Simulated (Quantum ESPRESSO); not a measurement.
# Zone-centre vibrations of SiC

Moissanite 3C (SiC), cubic, space group F4̄3m (No. 216), with a = 4.378 Å. The modes were computed with PBE in Quantum ESPRESSO (a plane-wave cutoff of 748 eV and 12 × 12 × 12 k-points), at the computed lattice constants. Each line is drawn with a width of 6 cm⁻¹, chosen for the plot; the lines are those of transverse modes, and the longitudinal ones of polar modes lie higher.

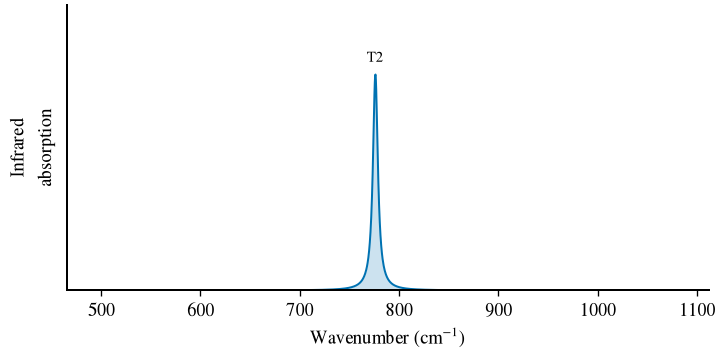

With two atoms in the primitive cell there are 3 optical modes. The two transverse ones lie at 776.2 cm⁻¹; the longitudinal one is lifted by its electric field.

Measured cost of this study's runs, whether or not they are used above (PBE, SiC, 2 atoms, k-mesh 12×12×12, cutoff 55 Ry), on shared hosts:

| program | run | hardware | wall time |
| --- | --- | --- | --- |
| Quantum ESPRESSO's pw.x | SCF | 4 MPI ranks of Arm Neoverse V1 | 5.3 s |
| Quantum ESPRESSO's ph.x | phonons by linear response | 4 MPI ranks of Arm Neoverse V1 | 42 s |
| Quantum ESPRESSO's dynmat.x | zone-centre modes, IR and Raman | 1 thread of Arm Neoverse V1 | 0.46 s |

Each time is that of one step. Some steps read the files of earlier runs, which need not all be listed here.

[This study's Quantum ESPRESSO runs used version 7.5.]
